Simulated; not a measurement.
Single-point calculation of GaSiH6Br

GaSiH6Br, computed with RKS PBE0-D4/def2-SVP.

The geometry is a transition state. The reaction was set up to form Ga1–Si6 and Br2–H5 and to break Ga1–Br2 and H5–Si6 (atoms counted from 1 in the order of the input); sticks are drawn by distance alone. The geometry comes from this level: PBE0-D4/def2-TZVP.

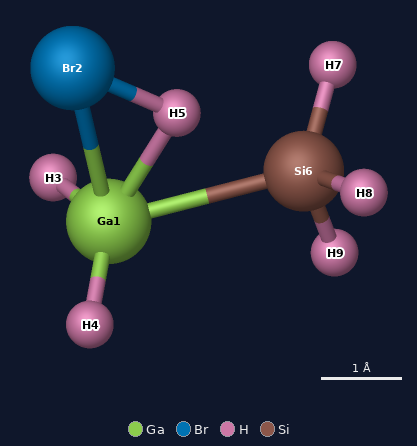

Fig. 1: The structure (ball-and-stick view, seen at a tilt; atoms are numbered from 1 in the order of the input). Sticks mark near contacts.

Input file
```yaml
crystal:
  periodic: [false, false, false]
  atoms:
    - {symbol: Ga, position_ang: [-0.490016, -1.250706, -0.121217]}
    - {symbol: Br, position_ang: [-2.609116, 0.319246, 0.362494]}
    - {symbol: H, position_ang: [-0.716064, -1.682755, -1.597624]}
    - {symbol: H, position_ang: [-0.377153, -2.084117, 1.186767]}
    - {symbol: H, position_ang: [-1.001448, 0.556016, 0.200800]}
    - {symbol: Si, position_ang: [0.992803, 0.801869, -0.004345]}
    - {symbol: H, position_ang: [0.820281, 1.830486, -1.062256]}
    - {symbol: H, position_ang: [1.128902, 1.462569, 1.319878]}
    - {symbol: H, position_ang: [2.251912, 0.047492, -0.284496]}
basis:
  gaussian: {orbitals: def2-SVP}
hamiltonian: {xc: pbe0, dispersion: d4}
```

Machine: 8 threads of Arm Neoverse V2, 23 GiB of memory available, shared host.

Command:
```bash
dft run in.yaml --threads 8 --pin off --events-out ev --progress --plain --max-ram 19148MiB
```

The program's output
```
Functional definition: PBE0
  name "PBE0"
  cite "Adamo & Barone, J. Chem. Phys. 110, 6158 (1999) doi:10.1063/1.478522"
  cite "Perdew, Burke & Ernzerhof, Phys. Rev. Lett. 77, 3865 (1996) doi:10.1103/PhysRevLett.77.3865"
  parent pbe
  parameter a = 0.25
  parameter kappa = 0.804
  parameter beta = 0.06672455060314922
  exchange = (1 - a)*pbe_x(kappa = kappa, mu = beta*pi^2/3) + a*exact_x
  correlation = pbe_c(beta = beta)
1103 factors; integrals over basis functions are off by at most 1.4e-3 eV
mean field evaluation 1: about -130361.9927 eV, gradient 2.0e1 eV
mean field evaluation 2: about -130362.0759 eV, gradient 2.3e1 eV
mean field evaluation 4: about -130362.6566 eV, gradient 5.0e-1 eV
mean field evaluation 8: about -130362.6805 eV, gradient 4.4e-2 eV
mean field -130362.68054830 eV, -4790.7401471513 hartree, gradient 7.1e-5 eV, S^2 0.000000; 0 other end points of the search recorded, 0 dependent functions left out
reference -130362.68057869 eV, -4790.7401482682 hartree; 43, 43 occupied and 69, 69 virtual orbitals, 1103 factors
Total energy: -130362.86633149 eV, -4790.7469745578 hartree
```

Results in brief

- outcome: converged
- total energy: −130362.8663 eV
- mean-field energy: −130362.6806 eV
- dispersion energy: −0.1858 eV
- SCF solution under orbital rotations: stable
- wall time: 0.75 s (CPU time 4.8 s)
- peak memory: 0.45 GiB
